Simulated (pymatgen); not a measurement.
# NaTi₂O₄: X-ray and neutron lines compared

NaTi₂O₄ in the cubic space group Fd3̄m; a = 8.644 Å (computed by DFT). Both patterns were computed from this one structure by kinematic theory, for X-rays of 0.4592 Å and neutrons of 2.41 Å (nuclear scattering alone). The axis Q = 4π sin θ/λ doesn’t depend on the wavelength, so lines of the same planes stand at the same place.

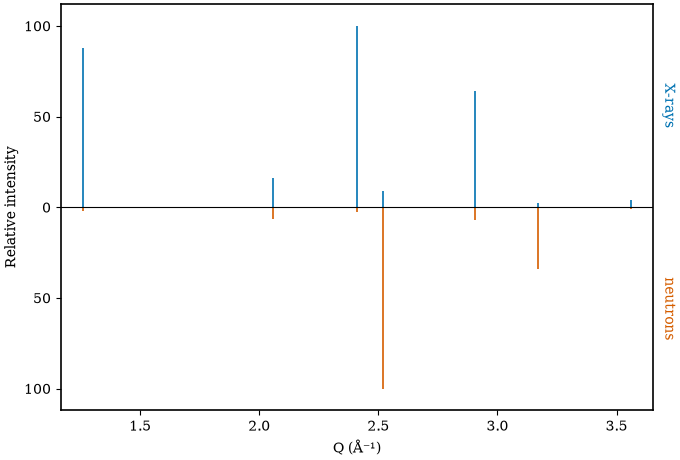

In the range that both cover, (311) (d = 2.606 Å) is the strongest line with X-rays and (222) (d = 2.495 Å) with neutrons. (222) goes from 9 % with X-rays to 100 % with neutrons. (311) goes from 100 % with X-rays to 2 % with neutrons. X-rays scatter from electrons, so Ti with 22 of them outweighs O with 8, and the atoms' scattering falls off towards high Q. Neutrons scatter from nuclei, without such a fall-off, and with scattering lengths that have nothing to do with the number of electrons: −3.4 fm for Ti, 3.6 fm for Na and 5.8 fm for O. The negative sign of Ti means a phase opposite to that of the other nuclei. The X-ray pattern was computed with B factors of 0.3 to 0.5 Å², the neutron pattern with B factors of 1.3 to 2.3 Å². Both patterns are scaled to their strongest line in the range shown; lines under about 0.5 % are missing. The run says nothing on whether this crystal structure is the stable one.

Run times and hardware (pymatgen, NaTi2O4), all on 1 thread of Arm Neoverse V2, shared host:

| run | wall time |
| --- | --- |
| X-ray powder pattern | 1.6 s |
| neutron powder pattern | 1.6 s |
